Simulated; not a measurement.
# V_O(1) in CaAl₂SiO₆: formation energy and charge states

An O vacancy (V_O(1)) in CaAl₂SiO₆ (C2), in a supercell of 80 atoms, by PBEsol. The number in brackets tells inequivalent sites apart, in the order of the run's input. Formation energies are given with chemical potentials of the pure elements. For O this is the O-rich limit, where the defect costs the most; other conditions shift all charge states alike. The solid line is the lowest formation energy, dotted lines continue each charge state, and the slope is the charge.

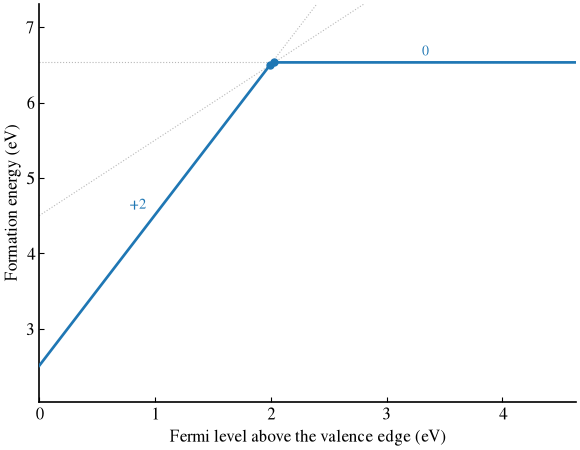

## Exercises

1. Which charge state is the lowest with the Fermi level 2.8 eV above the valence edge, and what does the defect cost there?
2. Where is the level ε(+2/+1)?
3. Does it act as a donor or an acceptor when the Fermi level is in the middle of the gap?

## Answers

1. 0, at 6.53 eV.
2. 1.99 eV above the valence edge, which is 2.64 eV below the conduction edge.
3. Neither: it is neutral there.

Charge states from +2 to −1 were run. In charge state −1 carriers would sit in a band of the host, so it is left out. Charged states carry corrections for the periodic images and the potential's zero, of up to 0.70 eV. PBEsol gives a gap of 4.63 eV, probably less than the measured one, and it can misplace deep levels by an eV or more. The host's structure is taken as given; whether CaAl₂SiO₆ has it at room conditions isn't tested.

Unless a measurement is named, the values are calculated.

Measured cost of this study's runs, whether or not they are used above, all on 4 threads of Arm Neoverse N1, shared host:

| run | level | formula | atoms | charge | k-mesh | cutoff | runs | wall time |
| --- | --- | --- | --- | --- | --- | --- | --- | --- |
| SCF | PBEsol | CaAl2SiO6 | 20 | 0 | 5×5×6 | 420 eV | 1 | 42 s |
| SCF | PBEsol | CaAl2SiO6 | 80 | 0 | 1×1×1 | 420 eV | 1 | 27 s |
| relaxation of atoms | PBEsol | CaAl2SiO6 | 80 | 0 | 1×1×1 | 420 eV | 2 | 40 to 100 s each |
| relaxation of atoms | PBEsol, spin-polarised | Ca8Al16Si8O47 | 79 | -1 to +1 | 1×1×1 | 420 eV | 2 | 4 to 4.5 min each |
| relaxation of atoms | PBEsol | Ca8Al16Si8O47 | 79 | 0 to +2 | 1×1×1 | 420 eV | 2 | 2.3 to 3.9 min each |
| relaxation of atoms | PBEsol | CaAl2SiO6 | 40 | 0 | 1×1×2 | 420 eV | 1 | 30 s |
| SCF and bands | PBEsol | CaAl2SiO6 | 20 | 0 | 5×5×6 | 420 eV | 2 | 4.7 to 4.8 min each |
| SCF and fields at the nuclei, from a saved state | PBEsol, spin-polarised | Ca8Al16Si8O47 | 79 | -1 to +1 | 2×2×2 | 420 eV | 2 | 5.9 to 6.1 min each |
| SCF, from a saved state | PBEsol | Ca8Al16Si8O47 | 79 | 0 to +2 | 2×2×2 | 420 eV | 5 | 2.1 to 2.8 min each |
| SCF | PBEsol | CaAl2SiO6 | 40 | 0 | 2×2×4 | 420 eV | 1 | 97 s |
| place-levels (post-processing) | PBEsol | Ca8Al16Si8O47 | 79 | 0 | – | – | 1 | 0.78 s |

Each time is that of one step. Some steps read the files of earlier runs, which need not all be listed here.
